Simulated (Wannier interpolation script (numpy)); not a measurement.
# Spin Hall conductivity of InSb

InSb, tetragonal, space group I4̄m2 (No. 119); a = 5.889 Å and c = 3.273 Å. PBE with spin–orbit coupling in Quantum ESPRESSO, Wannier interpolation from 5 × 5 × 5 to 95 × 95 × 95 k-points, with Fermi occupations at 300 K. In σ^z_xy the upper letter is the direction of the spin, the lower ones those of current and field. The unit, (ħ/e) S/cm, gives half the numbers of ħ/2e. Here x lies along a and z along c.

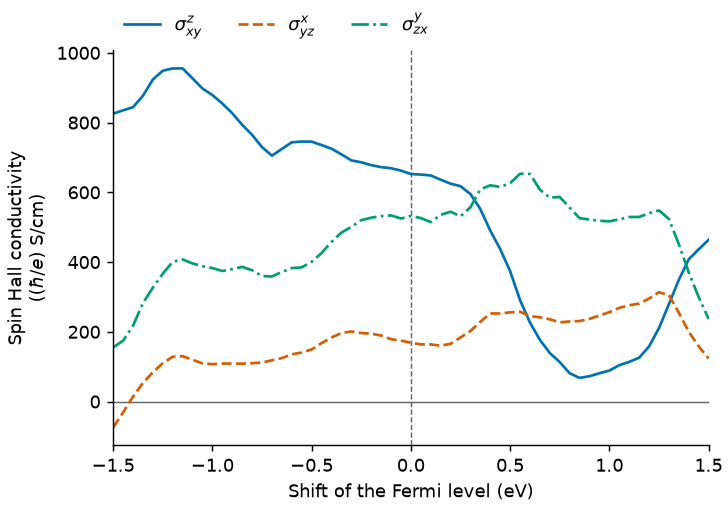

At the Fermi level the component σ^z_xy is 652 (ħ/e) S/cm. Moving the Fermi level by 0.1 eV either way leaves it at 648 to 669 (ħ/e) S/cm. σ^z_xy keeps its sign over the range shown. σ^z_xy lies farthest from zero at −1.20 eV, with 955 (ħ/e) S/cm. The unnamed code, with its own potentials, gives 665 (ħ/e) S/cm for the same cell (σ^z_xy). The other components shown are σ^x_yz = 169 and σ^y_zx = 532 (ħ/e) S/cm at the Fermi level, so the response depends on how spin and current lie to the crystal axes. The bands are held fixed while the Fermi level moves. This is the intrinsic part alone; skew scattering and side jump are left out. This is not the usual form of InSb, which has the space group F4̄3m.

Unless a measurement is named, the values are calculated.

Measured cost of this study's runs, whether or not they are used above (PBE, spin-orbit, InSb, 2 atoms, cutoff 925.2 eV), on shared hosts:

| program | run | k-mesh | hardware | wall time |
| --- | --- | --- | --- | --- |
| Quantum ESPRESSO's pw.x | SCF | 7×7×7 | 2 MPI ranks of Arm Neoverse V2 | 1.7 min |
| Quantum ESPRESSO's pw.x | states at fixed density | 5×5×5 | 2 MPI ranks of Arm Neoverse V2 | 7.8 min |
| Wannier interpolation script | sums over meshes up to 95×95×95 | 5×5×5 | 2 threads of Arm Neoverse V2 | 41 s |

Each time is that of one step. Some steps read the files of earlier runs, which need not all be listed here.
